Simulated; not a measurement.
## Charge state 0 of V_O (site 1) in SnP2O7 (P-1)

How does the lattice of SnP2O7 (P-1) respond to V_O (site 1) at charge 0, and which states lie at the filling edge? The model is a cell of 80 host atoms with 1 O taken out.

Method: plane-wave PAW DFT, PBEsol and r2SCAN; relaxation and single points of a defect supercell.

## Step 1: Set-up

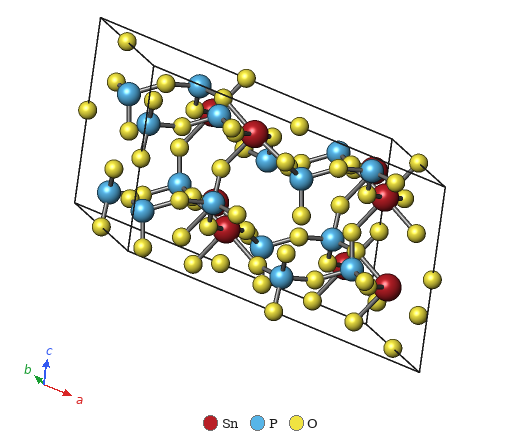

The starting structure, seen slightly off an axis (tin red, phosphorus blue, oxygen yellow). Bonds to atoms that aren't drawn are left out. Some periodic images of atoms are drawn too.

The cell holds 79 atoms: 8 Sn, 16 P and 55 O. Cell: a = 13.590 Å, b = 10.078 Å, c = 10.063 Å, α = 119.1°, β = 111.6°, γ = 89.7°. It derives from SnP2O7 (space group P-1). Nearest the centre at fractional (0.580, 0.556, 0.467): P20 at 1.53 Å, Sn1 at 2.04 Å, O67 at 2.48 Å, O71 at 2.53 Å, O79 at 2.54 Å, O44 at 2.82 Å, O25 at 2.87 Å, O52 at 2.88 Å.

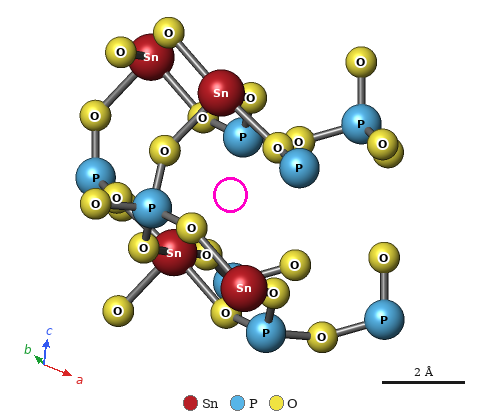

The atoms within 5 Å of the centre. A ring marks the centre wherever it is empty.

Screening for the image-charge correction: ε∞ = (2.80, 2.77, 2.75), ε0 = principal values (6.08, 6.10, 6.49), from a response run on this crystal (DFPT, PBEsol) at that run's own cell.

The cell's shortest repeat is 10.1 Å.

## Step 2: Relaxing the atoms, PBEsol

Each atom starts 0.05 Å or so off its site in a random direction. Forces are taken at one point at (¼, ¼, ¼).

Contents of q0.relax/input.yaml:

```yaml
crystal:
  lattice:
    - [-4.79405596, 9.90479183, 7.97434324]
    - [5.1340544, -3.74162659, 7.82332992]
    - [5.06851155, 3.70418079, -7.86518711]
  atoms:
    - { symbol: Sn, position: [0.47326112, 0.48770827, 0.22837775] }
    - { symbol: Sn, position: [0.47326112, 0.98770827, 0.72837775] }
    - { symbol: Sn, position: [0.97326112, 0.48770827, 0.72837775] }
    - { symbol: Sn, position: [0.97326112, 0.98770827, 0.22837775] }
    - { symbol: Sn, position: [0.02673888, 0.01229173, 0.77162225] }
    - { symbol: Sn, position: [0.02673888, 0.51229173, 0.27162225] }
    - { symbol: Sn, position: [0.52673888, 0.01229173, 0.27162225] }
    - { symbol: Sn, position: [0.52673888, 0.51229173, 0.77162225] }
    - { symbol: P, position: [0.1388048, 0.20587547, 0.18276217] }
    - { symbol: P, position: [0.1388048, 0.70587547, 0.68276217] }
    - { symbol: P, position: [0.6388048, 0.20587547, 0.68276217] }
    - { symbol: P, position: [0.6388048, 0.70587547, 0.18276217] }
    - { symbol: P, position: [0.38167676, 0.29539679, 0.36116541] }
    - { symbol: P, position: [0.38167676, 0.79539679, 0.86116541] }
    - { symbol: P, position: [0.88167676, 0.29539679, 0.86116541] }
    - { symbol: P, position: [0.88167676, 0.79539679, 0.36116541] }
    - { symbol: P, position: [0.11832324, 0.20460321, 0.63883459] }
    - { symbol: P, position: [0.11832324, 0.70460321, 0.13883459] }
    - { symbol: P, position: [0.61832324, 0.20460321, 0.13883459] }
    - { symbol: P, position: [0.61832324, 0.70460321, 0.63883459] }
    - { symbol: P, position: [0.3611952, 0.29412453, 0.81723783] }
    - { symbol: P, position: [0.3611952, 0.79412453, 0.31723783] }
    - { symbol: P, position: [0.8611952, 0.29412453, 0.31723783] }
    - { symbol: P, position: [0.8611952, 0.79412453, 0.81723783] }
    - { symbol: O, position: [0.38244246, 0.32553944, 0.2267185] }
    - { symbol: O, position: [0.38244246, 0.82553944, 0.7267185] }
    - { symbol: O, position: [0.88244246, 0.32553944, 0.7267185] }
    - { symbol: O, position: [0.88244246, 0.82553944, 0.2267185] }
    - { symbol: O, position: [0.36769669, 0.41585499, 0.98953469] }
    - { symbol: O, position: [0.36769669, 0.91585499, 0.48953469] }
    - { symbol: O, position: [0.86769669, 0.41585499, 0.48953469] }
    - { symbol: O, position: [0.86769669, 0.91585499, 0.98953469] }
    - { symbol: O, position: [0.43911721, 0.16736697, 0.36824172] }
    - { symbol: O, position: [0.43911721, 0.66736697, 0.86824172] }
    - { symbol: O, position: [0.93911721, 0.16736697, 0.86824172] }
    - { symbol: O, position: [0.93911721, 0.66736697, 0.36824172] }
    - { symbol: O, position: [0.25897845, 0.23072713, 0.31210737] }
    - { symbol: O, position: [0.25897845, 0.73072713, 0.81210737] }
    - { symbol: O, position: [0.75897845, 0.23072713, 0.81210737] }
    - { symbol: O, position: [0.75897845, 0.73072713, 0.31210737] }
    - { symbol: O, position: [0.06917027, 0.15175757, 0.2422169] }
    - { symbol: O, position: [0.06917027, 0.65175757, 0.7422169] }
    - { symbol: O, position: [0.56917027, 0.15175757, 0.7422169] }
    - { symbol: O, position: [0.56917027, 0.65175757, 0.2422169] }
    - { symbol: O, position: [0.1225848, 0.36178718, 0.19702219] }
    - { symbol: O, position: [0.1225848, 0.86178718, 0.69702219] }
    - { symbol: O, position: [0.6225848, 0.36178718, 0.69702219] }
    - { symbol: O, position: [0.6225848, 0.86178718, 0.19702219] }
    - { symbol: O, position: [0.08003706, 0.05585704, 0.46661837] }
    - { symbol: O, position: [0.08003706, 0.55585704, 0.96661837] }
    - { symbol: O, position: [0.58003706, 0.05585704, 0.96661837] }
    - { symbol: O, position: [0.41996294, 0.44414296, 0.53338163] }
    - { symbol: O, position: [0.41996294, 0.94414296, 0.03338163] }
    - { symbol: O, position: [0.91996294, 0.44414296, 0.03338163] }
    - { symbol: O, position: [0.91996294, 0.94414296, 0.53338163] }
    - { symbol: O, position: [0.3774152, 0.13821282, 0.80297781] }
    - { symbol: O, position: [0.3774152, 0.63821282, 0.30297781] }
    - { symbol: O, position: [0.8774152, 0.13821282, 0.30297781] }
    - { symbol: O, position: [0.8774152, 0.63821282, 0.80297781] }
    - { symbol: O, position: [0.43082973, 0.34824243, 0.7577831] }
    - { symbol: O, position: [0.43082973, 0.84824243, 0.2577831] }
    - { symbol: O, position: [0.93082973, 0.34824243, 0.2577831] }
    - { symbol: O, position: [0.93082973, 0.84824243, 0.7577831] }
    - { symbol: O, position: [0.24102155, 0.26927287, 0.68789263] }
    - { symbol: O, position: [0.24102155, 0.76927287, 0.18789263] }
    - { symbol: O, position: [0.74102155, 0.26927287, 0.18789263] }
    - { symbol: O, position: [0.74102155, 0.76927287, 0.68789263] }
    - { symbol: O, position: [0.06088279, 0.33263303, 0.63175828] }
    - { symbol: O, position: [0.06088279, 0.83263303, 0.13175828] }
    - { symbol: O, position: [0.56088279, 0.33263303, 0.13175828] }
    - { symbol: O, position: [0.56088279, 0.83263303, 0.63175828] }
    - { symbol: O, position: [0.13230331, 0.08414501, 0.01046531] }
    - { symbol: O, position: [0.13230331, 0.58414501, 0.51046531] }
    - { symbol: O, position: [0.63230331, 0.08414501, 0.51046531] }
    - { symbol: O, position: [0.63230331, 0.58414501, 0.01046531] }
    - { symbol: O, position: [0.11755754, 0.17446056, 0.7732815] }
    - { symbol: O, position: [0.11755754, 0.67446056, 0.2732815] }
    - { symbol: O, position: [0.61755754, 0.17446056, 0.2732815] }
    - { symbol: O, position: [0.61755754, 0.67446056, 0.7732815] }
  host:
    repeats: [1, 1, 1]
    atoms:
      - { symbol: Sn, position: [0.47326112, 0.48770827, 0.22837775] }
      - { symbol: Sn, position: [0.47326112, 0.98770827, 0.72837775] }
      # ... 78 more atoms of the perfect host
basis:
  ecutwfc: 420
  xc_grid: 2
hamiltonian:
  xc: pbesol
kpoints:
  mp_grid: { grid: [1, 1, 1], shift: [0.25, 0.25, 0.25] }
scf:
  occupations: { method: fixed }
  max_iter: 60
output:
  forces: true
  charged_corrections:
    epsilon: [2.8, 2.77, 2.75]
    static_epsilon: [[6.3, 0.2, -0.02], [0.2, 6.28, -0.03], [-0.02, -0.03, 6.1]]
    defect_position: [0.580037, 0.555857, 0.466618]
relax:
  f_tol: 0.02
  max_steps: 80
  random_displacement: { amplitude: 0.05, seed: 751 }
checkpoint:
  write: "../q0.relax.run"
  compress: false
  write_wavefunctions: true
  write_every: 100000
```

The run is started by

```bash
dft run input.yaml --threads 4 --pin off --max-ram 15073MiB --backend cpu --events-out ev --progress --plain --runs-dir out
```

Numbers of over 12 decimals in the logs are rounded to 6 here.

What it wrote:

```text
[... repeated set-up lines and file paths are left out, and long positions are rounded to six places ...]
Engine: dft, aarch64-unknown-linux-gnu
Pseudopotentials: kind: paw
Pseudopotential: Sn, paw, valence charge 14, recommended cutoff 420 eV (normal), Sn.paw
Pseudopotential: P, paw, valence charge 5, recommended cutoff 420 eV (normal), P.paw
Pseudopotential: O, paw, valence charge 6, recommended cutoff 420 eV (normal), O.paw
Functional definition: PBEsol
  exchange = pbesol_x
  correlation = pbesol_c
Crystal: 79 atoms, lattice volume = 1093.435 Å³
Basis set: ecut = 420 eV, 21345 PW (Γ), exchange–correlation on 192×144×144 points (8 copies of the dense FFT grid, shifted against one another)
Bands: 340, of which v1, the nominal top of the filled ones, is band 261 counted from 1 (260 counted from 0)
Symmetry: 1 space group operations
k-points: 1
Non-local potential: Sn, projectors of the file, l = 0: 2, l = 1: 2, l = 2: 2, l = 3: 2
Non-local potential: P, projectors of the file, l = 0: 2, l = 1: 2, l = 2: 2
Non-local potential: O, projectors of the file, l = 0: 2, l = 1: 2, l = 2: 1
PAW form: soft (Blöchl's): semilocal exchange-correlation on the pseudo side does not see the compensation charge
PAW frozen core: Sn, regenerated for the run's functional, and the local potential with it (the file was generated under x = pbe(κ = 0.804, μ = 0.219515), c = pbe(β = 0.066725))
PAW frozen core: P, regenerated for the run's functional, and the local potential with it (the file was generated under x = pbe(κ = 0.804, μ = 0.219515), c = pbe(β = 0.066725))
PAW frozen core: O, regenerated for the run's functional, and the local potential with it (the file was generated under x = pbe(κ = 0.804, μ = 0.219515), c = pbe(β = 0.066725))
PAW one-centre angular grid: Sn, 590 points (default); XC on 64 Gauss nodes
PAW one-centre angular grid: P, 110 points (default); XC on 64 Gauss nodes
PAW one-centre angular grid: O, 110 points (default); XC on 64 Gauss nodes
Initial density: superposition of atomic densities (neutral atoms: chi_scale 0, normalization atom), corrected by the library's trained network
Initial wavefunctions: pseudopotential atomic-orbital guess
Functional: x = pbesol(κ = 0.804, μ = 0.123457), c = pbesol(β = 0.046)
SCF iter   1: F=—  HF=-90306.853587 eV  |F-HF|=—  |Δ(HF+E_count)|=         —  Δρ=1.22e-2  dr2=1.36e0  ethr=1.77e-3  ⟨swp⟩=6.0  Hψ=1242  notcnv=0  defer=76
preconditioner: auto → Resta (q_TF=auto, 2.412 Å⁻¹)  ε∞=3.0  [insulator: Δε(μ)=2.215 eV  Ē_g=18.116 eV  n_scr=266 (ndim 8)  ℏωp=25.7 eV  f_vac=0.206  ε∞_Penn≈3.0]
SCF iter   2: F=—  HF=-90306.494412 eV  |F-HF|=—  |Δ(HF+E_count)|=   3.59e-1  Δρ=2.44e-3  dr2=5.63e-2  ethr=2.61e-4  ⟨swp⟩=3.0  Hψ=516  notcnv=0  defer=77
SCF iter   3: F=—  HF=-90306.486278 eV  |F-HF|=—  |Δ(HF+E_count)|=   8.13e-3  Δρ=1.05e-3  dr2=1.66e-2  ethr=1.08e-5  ⟨swp⟩=3.0  Hψ=452  notcnv=0  defer=77
SCF iter   4: F=—  HF=-90306.485731 eV  |F-HF|=—  |Δ(HF+E_count)|=   5.47e-4  Δρ=7.14e-4  dr2=5.66e-3  ethr=3.19e-6  ⟨swp⟩=3.0  Hψ=425  notcnv=0  defer=77
SCF iter   5: F=—  HF=-90306.485244 eV  |F-HF|=—  |Δ(HF+E_count)|=   4.87e-4  Δρ=1.59e-4  dr2=4.44e-4  ethr=1.08e-6  ⟨swp⟩=3.0  Hψ=513  notcnv=0  defer=76
SCF iter   6: F=—  HF=-90306.485306 eV  |F-HF|=—  |Δ(HF+E_count)|=   6.22e-5  Δρ=6.02e-5  dr2=5.23e-5  ethr=8.51e-8  ⟨swp⟩=3.0  Hψ=722  notcnv=0  defer=76
SCF iter   7: F=—  HF=-90306.485332 eV  |F-HF|=—  |Δ(HF+E_count)|=   2.57e-5  Δρ=3.29e-5  dr2=1.18e-5  ethr=1.92e-9  ⟨swp⟩=6.0  Hψ=1183  notcnv=0
SCF iter   8: F=-90306.485339 eV  HF=-90306.485338 eV  |F-HF|=1.39e-6  |Δ(HF+E_count)|=   5.45e-6  Δρ=9.74e-6  dr2=1.12e-6  ethr=1.92e-9  ⟨swp⟩=5.0  Hψ=1041  notcnv=0
SCF 1 converged in 8 iterations: F = -90306.485339 eV  dr2 = 1.12e-6
  greatest PAW one-centre occupation: 0.997 electrons in one spin orbital (limit 2), on the Sn atom at site 1 (counted from 0), in its partial waves of l = 2
relax step   1: F+E_penalty+E_count = -90306.48533893 eV  Δ(F+E_penalty+E_count) = +0.000e0 eV  max|allowed force component| = 4.838e0 eV/Å  Δτ_max = 0.0000 Å  (8 SCF iters, dr2 threshold 1.00e-5 eV, accepted)
[... the SCF cycles and remarks between the steps are left out from here to the last step ...]
relax step   2: F+E_penalty+E_count = -90308.57248832 eV  Δ(F+E_penalty+E_count) = -2.087e0 eV  max|allowed force component| = 2.752e0 eV/Å  Δτ_max = 0.1919 Å  (7 SCF iters, dr2 threshold 1.00e-4 eV, accepted)
relax step   3: F+E_penalty+E_count = -90309.41579267 eV  Δ(F+E_penalty+E_count) = -8.433e-1 eV  max|allowed force component| = 8.727e-1 eV/Å  Δτ_max = 0.2000 Å  (7 SCF iters, dr2 threshold 1.00e-4 eV, accepted)
relax step   4: F+E_penalty+E_count = -90309.56498664 eV  Δ(F+E_penalty+E_count) = -1.492e-1 eV  max|allowed force component| = 5.657e-1 eV/Å  Δτ_max = 0.2000 Å  (6 SCF iters, dr2 threshold 7.66e-5 eV, accepted)
relax step   5: F+E_penalty+E_count = -90309.49475138 eV  Δ(F+E_penalty+E_count) = +7.024e-2 eV  max|allowed force component| = 8.360e-1 eV/Å  Δτ_max = 0.2000 Å  (7 SCF iters, dr2 threshold 3.22e-5 eV, rejected (line search))
relax step   6: F+E_penalty+E_count = -90309.57588088 eV  Δ(F+E_penalty+E_count) = -1.089e-2 eV  max|allowed force component| = 8.732e-1 eV/Å  Δτ_max = 0.1000 Å  (10 SCF iters, accepted)
relax step   7: F+E_penalty+E_count = -90309.62636056 eV  Δ(F+E_penalty+E_count) = -5.048e-2 eV  max|allowed force component| = 2.272e-1 eV/Å  Δτ_max = 0.1000 Å  (5 SCF iters, dr2 threshold 1.00e-4 eV, accepted)
relax step   8: F+E_penalty+E_count = -90309.63248268 eV  Δ(F+E_penalty+E_count) = -6.122e-3 eV  max|allowed force component| = 4.399e-2 eV/Å  Δτ_max = 0.0248 Å  (6 SCF iters, dr2 threshold 3.49e-6 eV, accepted)
SCF iter   1: F=—  HF=-90309.633367 eV  |F-HF|=—  |Δ(HF+E_count)|=         —  Δρ=7.19e-4  dr2=2.16e-3  ethr=4.80e-6  ⟨swp⟩=6.0  Hψ=683  notcnv=0  defer=77
SCF iter   2: F=—  HF=-90309.632875 eV  |F-HF|=—  |Δ(HF+E_count)|=   4.92e-4  Δρ=3.67e-4  dr2=5.74e-4  ethr=4.15e-7  ⟨swp⟩=2.0  Hψ=585  notcnv=0  defer=77
SCF iter   3: F=—  HF=-90309.632765 eV  |F-HF|=—  |Δ(HF+E_count)|=   1.10e-4  Δρ=1.12e-4  dr2=9.37e-5  ethr=1.10e-7  ⟨swp⟩=2.0  Hψ=505  notcnv=0  defer=77
SCF iter   4: F=—  HF=-90309.633080 eV  |F-HF|=—  |Δ(HF+E_count)|=   3.15e-4  Δρ=2.34e-5  dr2=4.09e-6  ethr=1.79e-8  ⟨swp⟩=3.0  Hψ=564  notcnv=0  defer=77
SCF iter   5: F=—  HF=-90309.633081 eV  |F-HF|=—  |Δ(HF+E_count)|=   7.43e-7  Δρ=8.19e-6  dr2=6.45e-7  ethr=7.83e-10  ⟨swp⟩=2.0  Hψ=460  notcnv=0  defer=72
SCF iter   6: F=—  HF=-90309.633081 eV  |F-HF|=—  |Δ(HF+E_count)|=   2.27e-7  Δρ=4.22e-6  dr2=1.66e-7  ethr=1.24e-10  ⟨swp⟩=3.0  Hψ=551  notcnv=0  defer=72
SCF iter   7: F=-90309.633081 eV  HF=-90309.633081 eV  |F-HF|=1.71e-8  |Δ(HF+E_count)|=   2.02e-8  Δρ=1.18e-6  dr2=1.58e-8  ethr=1.92e-11  ⟨swp⟩=5.0  Hψ=1052  notcnv=0
SCF 9 converged in 7 iterations: F = -90309.633081 eV  dr2 = 1.58e-8
relax step   9: F+E_penalty+E_count = -90309.63308108 eV  Δ(F+E_penalty+E_count) = -5.984e-4 eV  max|allowed force component| = 1.238e-2 eV/Å  Δτ_max = 0.0109 Å  (7 SCF iters, accepted)
NSCF: frozen V_eff on 1 k-points
the band table was solved once a step of the walk had ended and its energy, with any forces and stress, was formed, with the checks that follow a solve (1643 applications of the Hamiltonian). They found nothing against the state; [...]
SCF converged after 7 iterations
Free energy (F): -90309.633081 eV
Harris-Foulkes:  -90309.633081 eV  (|F-HF|=1.71e-8)
Internal energy: -90309.633081 eV  (E = F + TS)
E sigma→0 (E₀):  -90309.633081 eV
Fermi energy:    3.363382 eV
--- Per-component energies (eV) ---
  E_band       = -3159.912113
  E_kinetic    = 12491.294073
  E_local      = -41075.751030  (includes V_loc(G=0)·N_el)
  E_nonlocal   = 2940.160239
  E_hartree    = 17246.112999
  E_xc         = -8007.878457
  E_vxc        = -6883.625605  (∫ρ·V_xc dr)
  E_paw        = -49902.642206  (= ΣΔE_a)
  E_vpaw       = -5124.355453  (= ΣTr[D̂ρ^β])
  E_aug_tail   = 0.137822  (compensation charges beyond the density's cutoff)
  E_ewald      = -24006.023610
  E_core_change = 4.957090  (= ΣΔE_core)
  E_smearing   = -0.000000  (= −TS)
  E_closure    = -0.000000  (closes the sum)
  Σ components = -90309.633081   (vs F -90309.633081, Δ=0.00e0)
--- Forces (eV/Å), atoms counted from 1 ---
  atom   1  Sn    -0.00283173     0.01237806     0.00305336
  atom   2  Sn     0.00400216    -0.00050323    -0.00067398
  [... 17 atoms left out ...]
  atom  20  P      0.00735782    -0.00192528    -0.00639428
  [... 4 atoms left out ...]
  atom  25  O     -0.00190143    -0.00474866    -0.00895179
  [... 18 atoms left out ...]
  atom  44  O      0.00253109    -0.00064559     0.00567985
  [... 7 atoms left out ...]
  atom  52  O      0.00115490    -0.00006128     0.00321744
  [... 4 atoms left out ...]
  atom  57  O      0.01020721     0.00320522    -0.00591613
  [... 9 atoms left out ...]
  atom  67  O      0.00134252    -0.00020824    -0.00128004
  [... 2 atoms left out ...]
  atom  70  O     -0.00153408     0.00366657    -0.00028299
  atom  71  O     -0.00335346    -0.00035217    -0.00041474
  [... 7 atoms left out ...]
  atom  79  O     -0.00454563    -0.00357146     0.00486071
  max |Σ_I F_I| component: 1.33e-5 eV/Å
--- Band table (eV) ---
  k-point 0: bands = ["-18.0539", "-18.0313", "-18.0052", "-17.9784", [... 332 left out ...] "14.1774", "14.2596", "14.2924", "14.3510"]
--- Relaxed structure (9 steps of the walk, 8 accepted, 0 SCFs on fresh bases) ---
  F+E_penalty+E_count = -90309.63308108 eV   max|allowed force component| = 1.238e-2 eV/Å
  atoms:
    - { symbol: Sn, position: [0.484613, 0.504847, 0.260817] }
    - { symbol: Sn, position: [0.472771, 0.992949, 0.732700] }
    [... 17 atoms left out ...]
    - { symbol: P, position: [0.606771, 0.693220, 0.610153] }
    [... 4 atoms left out ...]
    - { symbol: O, position: [0.390837, 0.327667, 0.237234] }
    [... 18 atoms left out ...]
    - { symbol: O, position: [0.573484, 0.657221, 0.247489] }
    [... 7 atoms left out ...]
    - { symbol: O, position: [0.414201, 0.438757, 0.534699] }
    [... 4 atoms left out ...]
    - { symbol: O, position: [0.375447, 0.642769, 0.310939] }
    [... 9 atoms left out ...]
    - { symbol: O, position: [0.734278, 0.745619, 0.660894] }
    [... 2 atoms left out ...]
    - { symbol: O, position: [0.571583, 0.348748, 0.157026] }
    - { symbol: O, position: [0.562455, 0.840344, 0.634858] }
    [... 7 atoms left out ...]
    - { symbol: O, position: [0.608032, 0.653297, 0.740276] }
```

Wall time 2.9 min (4 threads of Arm Neoverse V2, shared host); peak memory 2.3 GiB.

The steps of the relaxation:

```tsv
step	energy less that of the first step (eV)	largest force component (eV/Å)
1	0.0000	4.8383
2	-2.0871	2.7522
3	-2.9305	0.8727
4	-3.0796	0.5657
5	-3.0094	0.8360
6	-3.0905	0.8732
7	-3.1410	0.2272
8	-3.1471	0.0440
9	-3.1477	0.0124
```

Relaxation step 5 was tried and not accepted.

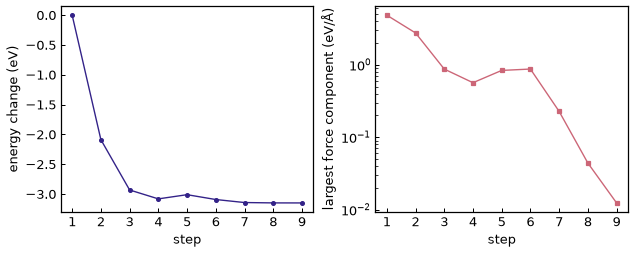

Energy and largest force along the relaxation.

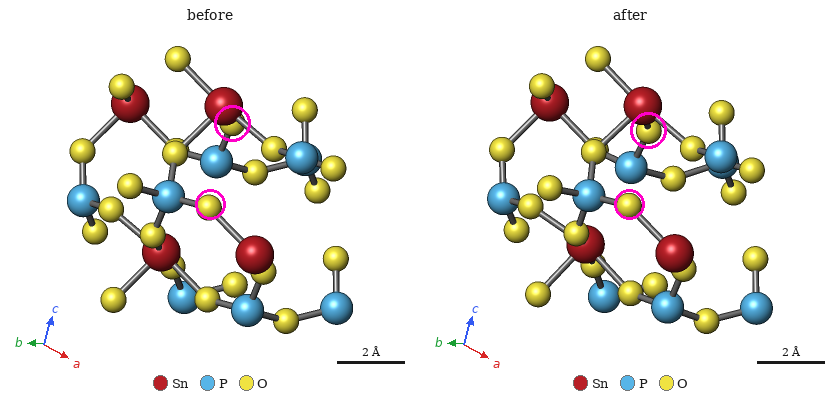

Before and after: the atoms that start within 5 Å of the centre. O79, which moves most, is ringed if it is among them. A ring with no atom in it marks the empty centre.

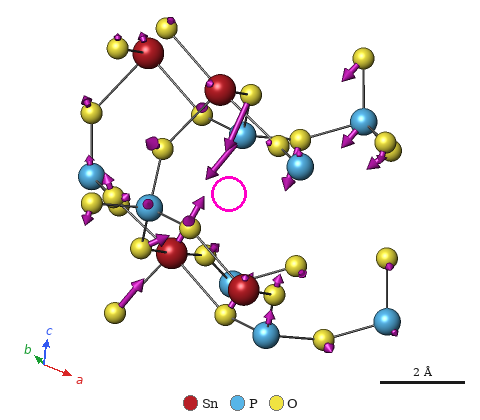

Displacements in the relaxation from the typed sites near the centre, exaggerated, the mean shift taken out; the longest in the cell stands for 0.27 Å. A ring marks the centre wherever it is empty.

The atoms that moved most (Å, from the sites as typed, ahead of the random displacement, the mean shift of all atoms taken out):

```tsv
atom	dx	dy	dz	length
O79	-0.227	-0.141	0.014	0.267
Sn1	0.202	0.165	-0.035	0.263
O67	-0.222	-0.082	-0.031	0.239
P20	-0.145	-0.181	0.040	0.235
O70	0.163	0.136	0.008	0.213
O29	0.103	0.149	-0.059	0.191
P21	0.125	0.073	-0.056	0.155
O64	0.135	0.062	-0.040	0.154
```

The largest force component ends at 0.0124 eV/Å, within the tolerance of 0.02 eV/Å. The energy fell by 3.15 eV, counted from the randomly displaced start.

Neighbours of the ideal centre at the end:

```tsv
atom	distance (Å)
P20	1.344
Sn1	1.797
O67	2.293
O79	2.301
O71	2.590
O70	2.736
O25	2.784
O44	2.822
```

(Part 1 of 2 ends here.)

[Logs are printed without paths, hosts, clocks, repeated set-up lines and the standing remarks that a program may print on its own settings, such as how far it seeks lower states.]

[Hosts, paths, dates, database ids (printed as entryN), source tags and the programs' standing remarks are cut or masked in the printed files.]

[A defect's name tells the site on which it was built; relaxed atoms can leave that site.]

[For some hosts the program warned that the k-mesh of the response run may be too coarse for force constants and the static dielectric constant; such warnings are not shown here.]
